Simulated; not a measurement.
**SbAs: a two-dimensional strain map**

The task, for SbAs: map the energy over biaxial and axial strain.

Method: DFT r2SCAN, scalar-relativistic, plane waves, PAW.

## Step 1: The system as given

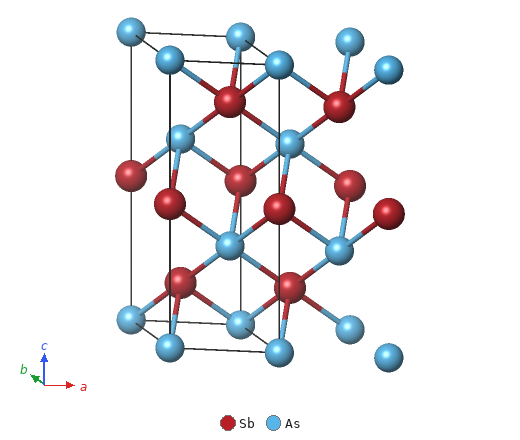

The starting structure, seen slightly off an axis (antimony red, arsenic blue). 2×1×1 cells are drawn. Atoms on the faces are drawn again on the opposite ones. The cell drawn here is the conventional one.

Structure file:

```
CELL_PARAMETERS angstrom
2.01275 1.16206 3.61233
-2.01275 1.16206 3.61233
0.00000 -2.32412 3.61233
ATOMIC_POSITIONS crystal
Sb 0.50000 0.50000 0.50000
As 0.00000 0.00000 0.00000
```

The cell is taken as given, not relaxed at this level.

## Step 2: Zero of the scan

Contents of input.yaml:

```yaml
crystal:
  lattice:
    - [2.0127488605, 1.1620610964, 3.61233]
    - [-2.0127488605, 1.1620610964, 3.61233]
    - [0.0, -2.3241221929, 3.61233]
  atoms:
    - { symbol: Sb, position: [0.5, 0.5, 0.5] }
    - { symbol: As, position: [0.0, 0.0, 0.0] }
basis:
  ecutwfc: 500
kpoints:
  mp_grid: { grid: [12, 12, 12] }
hamiltonian:
  xc: r2scan
scf:
  occupations: { method: gaussian, width: 0.15 }
output:
  forces: true
  stress: true
  eigenvalues: true
```

Run with:

```console
$ dft run input.yaml --threads 1 --pin off --max-ram 2560MiB --backend cpu --events-out ev --progress --plain --runs-dir out
```

The log of the run, shortened:

```text
Warning: RAYON_NUM_THREADS=1 ignored (pool sized by the plan → 1); use --threads N
[...]
Pseudopotentials: kind: paw
Pseudopotential: Sb, paw, valence charge 15, recommended cutoff 500 eV (meta_gga), Sb.paw
Pseudopotential: As, paw, valence charge 15, recommended cutoff 500 eV (meta_gga), As.paw
Functional definition: r2SCAN
[...]
Crystal: 2 atoms, lattice volume = 50.694 Å³
Basis set: ecut = 500 eV, 1297 PW (Γ), exchange–correlation on 128×128×128 points (64 copies of the dense FFT grid, shifted against one another)
Bands: 19, of which v1, the nominal top of the filled ones, is band 15 counted from 1 (14 counted from 0)
Symmetry: 12 space group operations
[...]
SCF converged after 7 iterations
Free energy (F): -11363.488051 eV
[...]
E sigma→0 (E₀):  -11363.483324 eV
Entropy (-TS):   -0.009455 eV (-4.727 meV/atom)
Fermi energy:    10.227109 eV
[...]
--- Forces (eV/Å), atoms counted from 1 ---
  atom   1  Sb    -0.00000000     0.00000000     0.00000000
  atom   2  As     0.00000000    -0.00000000     0.00000000
[...]
--- Stress (GPa, compression-positive) ---
       -1.162223       0.000000       0.000000
        0.000000      -1.162223       0.000000
       -0.000000       0.000000      -5.602406
  P = ⅓ Tr σ = -2.6423 GPa (-26.423 kbar)
--- Band table (eV; the first three rows and the last of 189) ---
  k-point 0: bands = ["-26.2488", "-26.2471", "-26.2471", "-26.2251", "-26.2251", "-19.9098", "-19.9051", "-19.9051", "-19.9039", "-19.9039", "-3.7816", "5.0698", "7.5290", "8.7552", "8.7552", "13.9310", "13.9310", "14.4477", "15.3913"]
[...]
```

Wall time 26 s (1 thread of Arm Neoverse V1, shared host); peak memory 0.6 GiB.

The reference gives a free energy of -11363.4881 eV, pressure -2.64 GPa, largest force 0.000 eV/Å and gap on the mesh none (metal).

## Step 3: The scan: a two-dimensional strain map

The cell is strained by p along both x and y and by q along z, with fractional coordinates fixed.

## Step 4: At p = -0.050, q = -0.050

Edit input.yaml of step 2 so:

```diff
@@ -2,5 +2,5 @@
   lattice:
-    - [2.0127488605, 1.1620610964, 3.61233]
-    - [-2.0127488605, 1.1620610964, 3.61233]
-    - [0.0, -2.3241221929, 3.61233]
+    - [1.9121114175, 1.1039580416, 3.4317135]
+    - [-1.9121114175, 1.1039580416, 3.4317135]
+    - [0.0, -2.2079160832, 3.4317135]
   atoms:
@@ -20 +20,5 @@
   eigenvalues: true
+  write_density: true
+  write_potential: true
+  elf: true
+  volumetric_format: npy
```

Run with:

```console
$ dft run input.yaml --threads 1 --pin off --max-ram 2560MiB --backend cpu --events-out ev --progress --plain --runs-dir out
```

The log of the run, shortened:

```text
Warning: RAYON_NUM_THREADS=1 ignored (pool sized by the plan → 1); use --threads N
[...]
[... 4 set-up lines as earlier in the session ...]
[...]
Crystal: 2 atoms, lattice volume = 43.464 Å³
[...]
--- Stress (GPa, compression-positive) ---
       12.033103       0.000000      -0.000000
       -0.000000      12.033103       0.000000
        0.000000       0.000000       8.211850
  P = ⅓ Tr σ = 10.7594 GPa (107.594 kbar)
--- Band table (eV; the first three rows and the last of 189) ---
  k-point 0: bands = ["-23.8286", "-23.8286", "-23.8258", "-23.8023", "-23.8023", "-17.4212", "-17.4189", "-17.4189", "-17.4121", "-17.4121", "-2.5527", "8.7203", "9.6493", "11.0998", "11.0998", "17.1294", "17.1294", "17.6449", "17.7240"]
[...]
```

Run time: 27 s. Hardware: 1 thread of Arm Neoverse V1, shared host; peak memory 0.54 GiB.

The maps below are laid out on this run's own conventional cell (a, b, c = 3.824, 3.824, 10.295 Å).

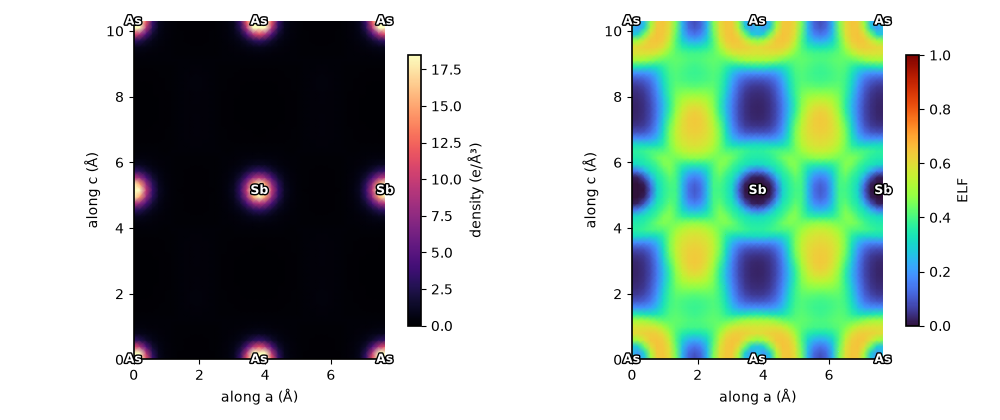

Density (left) and ELF (right) in a lattice plane of the grid's cell (edges 3.82 and 10.30 Å, at 0.000 of the third edge), which holds Sb and As. Only atoms in the plane are labelled; the density scale stops at 18.47 e/Å³. Both are smooth fields of the valence electrons: close to the nuclei they are not physical.

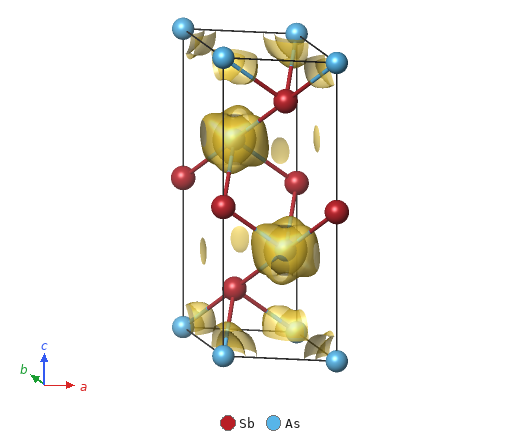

Surface of ELF = 0.61, drawn in one cell.

Maxima of ELF outside the ion cores: 0.67 on the As–Sb line, 1.0 Å from As; 0.67 in the shell around As, 0.9 Å from As.

## Step 5: Point p = -0.050, q = 0.000

Contents of input.yaml:

```yaml
crystal:
  lattice:
    - [1.9121114175, 1.1039580416, 3.61233]
    - [-1.9121114175, 1.1039580416, 3.61233]
    - [0.0, -2.2079160832, 3.61233]
  atoms:
    - { symbol: Sb, position: [0.5, 0.5, 0.5] }
    - { symbol: As, position: [0.0, 0.0, 0.0] }
basis:
  ecutwfc: 500
kpoints:
  mp_grid: { grid: [12, 12, 12] }
hamiltonian:
  xc: r2scan
scf:
  occupations: { method: gaussian, width: 0.15 }
output:
  forces: true
  stress: true
  eigenvalues: true
```

Run with:

```console
$ dft run input.yaml --threads 1 --pin off --max-ram 2560MiB --backend cpu --events-out ev --progress --plain --runs-dir out
```

The log of the run, shortened:

```text
[...]
SCF converged after 7 iterations
Free energy (F): -11363.402278 eV
[...]
E sigma→0 (E₀):  -11363.398383 eV
Entropy (-TS):   -0.007791 eV (-3.895 meV/atom)
Fermi energy:    11.931711 eV
[...]
--- Forces (eV/Å), atoms counted from 1 ---
  atom   1  Sb     0.00000000     0.00000000    -0.00000000
  atom   2  As    -0.00000000     0.00000000     0.00000000
[...]
--- Stress (GPa, compression-positive) ---
        7.471752       0.000000      -0.000000
        0.000000       7.471752       0.000000
       -0.000000       0.000000       0.000743
  P = ⅓ Tr σ = 4.9814 GPa (49.814 kbar)
--- Band table (eV; the first three rows and the last of 189) ---
  k-point 0: bands = ["-24.6714", "-24.6683", "-24.6683", "-24.6351", "-24.6351", "-18.3035", "-18.2986", "-18.2986", "-18.2924", "-18.2924", "-2.9609", "7.1983", "8.4313", "10.5899", "10.5899", "16.0033", "16.0033", "16.7753", "16.7926"]
[...]
```

Run time: 22 s. Hardware: 1 thread of Arm Neoverse V1, shared host; peak memory 0.59 GiB.

## Step 6: Point p = -0.050, q = 0.050

Edit input.yaml of step 5 so:

```diff
@@ -2,5 +2,5 @@
   lattice:
-    - [1.9121114175, 1.1039580416, 3.61233]
-    - [-1.9121114175, 1.1039580416, 3.61233]
-    - [0.0, -2.2079160832, 3.61233]
+    - [1.9121114175, 1.1039580416, 3.7929465]
+    - [-1.9121114175, 1.1039580416, 3.7929465]
+    - [0.0, -2.2079160832, 3.7929465]
   atoms:
```

Run with:

```console
$ dft run input.yaml --threads 1 --pin off --max-ram 2560MiB --backend cpu --events-out ev --progress --plain --runs-dir out
```

The log of the run, shortened:

```text
Warning: RAYON_NUM_THREADS=1 ignored (pool sized by the plan → 1); use --threads N
[...]
[... 4 set-up lines as earlier in the session ...]
[...]
Crystal: 2 atoms, lattice volume = 48.039 Å³
[...]
--- Stress (GPa, compression-positive) ---
        3.877273       0.000000       0.000000
        0.000000       3.877273       0.000000
        0.000000       0.000000      -6.207105
  P = ⅓ Tr σ = 0.5158 GPa (5.158 kbar)
--- Band table (eV; the first three rows and the last of 189) ---
  k-point 0: bands = ["-25.4539", "-25.4458", "-25.4458", "-25.4050", "-25.4050", "-19.1087", "-19.1009", "-19.1009", "-19.0958", "-19.0958", "-3.3292", "5.7839", "7.3740", "10.1371", "10.1371", "14.9973", "14.9973", "16.0234", "16.0306"]
[...]
```

Run time: 25 s. Hardware: 1 thread of Arm Neoverse V1, shared host; peak memory 0.66 GiB.

## Step 7: Point p = 0.000, q = -0.050

Edit input.yaml of step 6 so:

```diff
@@ -2,5 +2,5 @@
   lattice:
-    - [1.9121114175, 1.1039580416, 3.7929465]
-    - [-1.9121114175, 1.1039580416, 3.7929465]
-    - [0.0, -2.2079160832, 3.7929465]
+    - [2.0127488605, 1.1620610964, 3.4317135]
+    - [-2.0127488605, 1.1620610964, 3.4317135]
+    - [0.0, -2.3241221929, 3.4317135]
   atoms:
```

Run with:

```console
$ dft run input.yaml --threads 1 --pin off --max-ram 2560MiB --backend cpu --events-out ev --progress --plain --runs-dir out
```

The log of the run, shortened:

```text
[...]
SCF converged after 7 iterations
Free energy (F): -11363.534022 eV
[...]
E sigma→0 (E₀):  -11363.529036 eV
Entropy (-TS):   -0.009971 eV (-4.986 meV/atom)
Fermi energy:    11.127465 eV
[...]
--- Forces (eV/Å), atoms counted from 1 ---
  atom   1  Sb     0.00000000    -0.00000000    -0.00000000
  atom   2  As     0.00000000     0.00000000     0.00000000
[...]
--- Stress (GPa, compression-positive) ---
        1.643307       0.000000      -0.000000
        0.000000       1.643307       0.000000
       -0.000000       0.000000      -0.068424
  P = ⅓ Tr σ = 1.0727 GPa (10.727 kbar)
--- Band table (eV; the first three rows and the last of 189) ---
  k-point 0: bands = ["-25.4599", "-25.4599", "-25.4562", "-25.4453", "-25.4453", "-19.1069", "-19.1057", "-19.1057", "-19.1041", "-19.1041", "-3.3946", "6.3435", "8.6598", "9.2379", "9.2379", "15.0037", "15.0037", "15.2443", "16.4299"]
[...]
```

It took 26 s on 1 thread of Arm Neoverse V1, shared host; peak memory 0.6 GiB.

## Step 8: p = 0.000, q = 0.050

Edit input.yaml of step 7 so:

```diff
@@ -2,5 +2,5 @@
   lattice:
-    - [2.0127488605, 1.1620610964, 3.4317135]
-    - [-2.0127488605, 1.1620610964, 3.4317135]
-    - [0.0, -2.3241221929, 3.4317135]
+    - [2.0127488605, 1.1620610964, 3.7929465]
+    - [-2.0127488605, 1.1620610964, 3.7929465]
+    - [0.0, -2.3241221929, 3.7929465]
   atoms:
```

Run with:

```console
$ dft run input.yaml --threads 1 --pin off --max-ram 2560MiB --backend cpu --events-out ev --progress --plain --runs-dir out
```

The log of the run, shortened:

```text
[...]
SCF converged after 7 iterations
Free energy (F): -11363.360865 eV
[...]
E sigma→0 (E₀):  -11363.356277 eV
Entropy (-TS):   -0.009175 eV (-4.587 meV/atom)
Fermi energy:    9.421906 eV
[...]
--- Forces (eV/Å), atoms counted from 1 ---
  atom   1  Sb     0.00000000     0.00000000     0.00000000
  atom   2  As     0.00000000     0.00000000     0.00000000
[...]
--- Stress (GPa, compression-positive) ---
       -3.043313      -0.000000      -0.000000
       -0.000000      -3.043313       0.000000
       -0.000000       0.000000     -10.308788
  P = ⅓ Tr σ = -5.4651 GPa (-54.651 kbar)
--- Band table (eV; the first three rows and the last of 189) ---
  k-point 0: bands = ["-26.9774", "-26.9715", "-26.9715", "-26.9424", "-26.9424", "-20.6434", "-20.6370", "-20.6370", "-20.6358", "-20.6358", "-4.1309", "3.8717", "6.5382", "8.3285", "8.3285", "12.9734", "12.9734", "13.7363", "14.5667"]
[...]
```

Run time: 28 s. Hardware: 1 thread of Arm Neoverse V1, shared host; peak memory 0.68 GiB.

## Step 9: p = 0.050, q = -0.050

Edit input.yaml of step 8 so:

```diff
@@ -2,5 +2,5 @@
   lattice:
-    - [2.0127488605, 1.1620610964, 3.7929465]
-    - [-2.0127488605, 1.1620610964, 3.7929465]
-    - [0.0, -2.3241221929, 3.7929465]
+    - [2.1133863035, 1.2201641512, 3.4317135]
+    - [-2.1133863035, 1.2201641512, 3.4317135]
+    - [0.0, -2.4403283025, 3.4317135]
   atoms:
```

Run with:

```console
$ dft run input.yaml --threads 1 --pin off --max-ram 2560MiB --backend cpu --events-out ev --progress --plain --runs-dir out
```

The log of the run, shortened:

```text
[...]
SCF converged after 7 iterations
Free energy (F): -11363.472904 eV
[...]
E sigma→0 (E₀):  -11363.467602 eV
Entropy (-TS):   -0.010603 eV (-5.302 meV/atom)
Fermi energy:    9.546441 eV
[...]
--- Forces (eV/Å), atoms counted from 1 ---
  atom   1  Sb    -0.00000000     0.00000000    -0.00000000
  atom   2  As    -0.00000000     0.00000000     0.00000000
[...]
--- Stress (GPa, compression-positive) ---
       -5.034549      -0.000000       0.000000
       -0.000000      -5.034549      -0.000000
        0.000000      -0.000000      -4.828459
  P = ⅓ Tr σ = -4.9659 GPa (-49.659 kbar)
--- Band table (eV; the first three rows and the last of 189) ---
  k-point 0: bands = ["-26.8961", "-26.8961", "-26.8908", "-26.8908", "-26.8897", "-20.5969", "-20.5969", "-20.5967", "-20.5948", "-20.5948", "-4.1359", "4.1988", "7.6807", "7.6807", "7.7465", "13.1552", "13.1862", "13.1862", "15.3758"]
[...]
```

Run time: 27 s. Hardware: 1 thread of Arm Neoverse V1, shared host; peak memory 0.61 GiB.

## Step 10: Point p = 0.050, q = 0.000

Edit input.yaml of step 9 so:

```diff
@@ -2,5 +2,5 @@
   lattice:
-    - [2.1133863035, 1.2201641512, 3.4317135]
-    - [-2.1133863035, 1.2201641512, 3.4317135]
-    - [0.0, -2.4403283025, 3.4317135]
+    - [2.1133863035, 1.2201641512, 3.61233]
+    - [-2.1133863035, 1.2201641512, 3.61233]
+    - [0.0, -2.4403283025, 3.61233]
   atoms:
```

Run with:

```console
$ dft run input.yaml --threads 1 --pin off --max-ram 2560MiB --backend cpu --events-out ev --progress --plain --runs-dir out
```

The log of the run, shortened:

```text
[...]
SCF converged after 7 iterations
Free energy (F): -11363.355430 eV
[...]
E sigma→0 (E₀):  -11363.350190 eV
Entropy (-TS):   -0.010481 eV (-5.240 meV/atom)
Fermi energy:    8.764540 eV
[...]
--- Forces (eV/Å), atoms counted from 1 ---
  atom   1  Sb     0.00000000     0.00000000    -0.00000000
  atom   2  As     0.00000000     0.00000000     0.00000000
[...]
--- Stress (GPa, compression-positive) ---
       -6.548749       0.000000      -0.000000
        0.000000      -6.548749       0.000000
        0.000000       0.000000      -8.620898
  P = ⅓ Tr σ = -7.2395 GPa (-72.395 kbar)
--- Band table (eV; the first three rows and the last of 189) ---
  k-point 0: bands = ["-27.6181", "-27.6181", "-27.6179", "-27.6070", "-27.6070", "-21.3335", "-21.3319", "-21.3319", "-21.3293", "-21.3293", "-4.5033", "3.1207", "6.7072", "7.2258", "7.2258", "12.1676", "12.1676", "12.4117", "14.3569"]
[...]
```

It took 29 s on 1 thread of Arm Neoverse V1, shared host; peak memory 0.62 GiB.

(Part 1 of 3 ends here.)
